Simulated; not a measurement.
# How KI expands on heating

KI (space group Fm3̄m, No. 225); a = 6.817 Å. Computed with LDA phonons in the quasi-harmonic approximation.

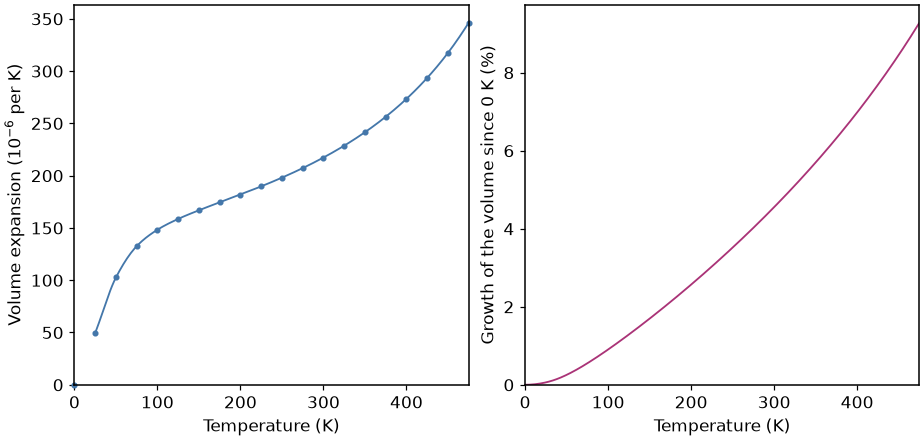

At 300 K the volume grows by 217.3 × 10⁻⁶ per kelvin, which is 72.4 × 10⁻⁶ for a length. From 0 to 475 K the volume grows by 9.28 % in all. These are quasi-harmonic values: phonons at several volumes, no other anharmonic effects.

Wall times in the study that this comes from, which may hold more runs than are used here (unnamed code, LDA, KI, 2 atoms), all on 8 threads of Arm Neoverse V1, shared host:

| run | k-mesh | cutoff | q-mesh | runs | wall time |
| --- | --- | --- | --- | --- | --- |
| SCF | 4×4×4 | 420 eV | – | 1 | 0.33 s |
| cell relaxation | 6×6×6 | 420 eV | – | 2 | 0.74 to 1.7 s each |
| cell relaxation | 8×8×8 | 420 eV | – | 1 | 1.8 s |
| DFPT phonons and thermal expansion | 8×8×8 | 487.2 eV | 1×1×1 | 1 | 49 s |
